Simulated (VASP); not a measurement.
# MoTe₂: infrared lines

MoTe₂ in the hexagonal space group P6₃/mmc; a = 3.474 Å and c = 13.774 Å. Zone-centre modes computed with LDA in VASP (12 × 12 × 4 k-points), at the computed lattice constants. Each line is drawn with a width of 6 cm⁻¹, chosen for the plot; the lines are those of transverse modes, and the longitudinal ones of polar modes lie higher.

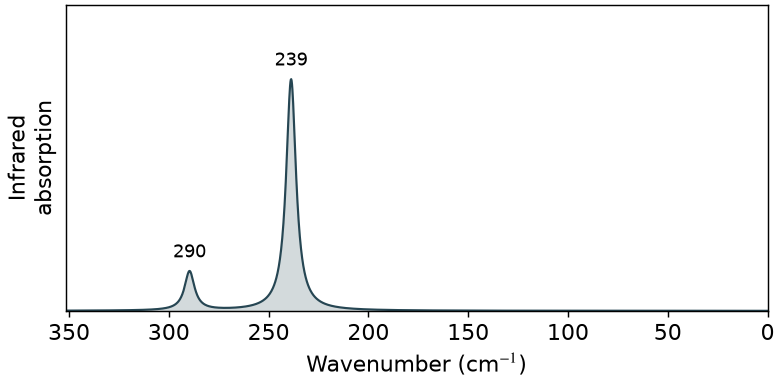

**At which wavenumber is the strongest infrared line?** 238.7 cm⁻¹.

**How many lines does the infrared spectrum show, counting those above 3 % of the strongest?** Two, although there are 15 optical modes at the zone centre.

| frequency (cm⁻¹) | modes | infrared (strongest = 100) |
| --- | --- | --- |
| 28.7 | 2 | 0 |
| 38.2 | 1 | 0 |
| 118.7 | 2 | 0 |
| 121.1 | 2 | 0 |
| 174.5 | 1 | 0 |
| 177.9 | 1 | 0 |
| 238.7 | 2 | 100 |
| 238.8 | 2 | 0 |
| 289.6 | 1 | 17 |
| 296.1 | 1 | 0 |

Run time: 11 min on 8 MPI ranks of Intel Xeon 6975P-C (Granite Rapids), shared host (VASP, DFPT phonons and dielectric response, LDA, Te2Mo, 6 atoms, k-mesh 12×12×4, cutoff 500 eV).
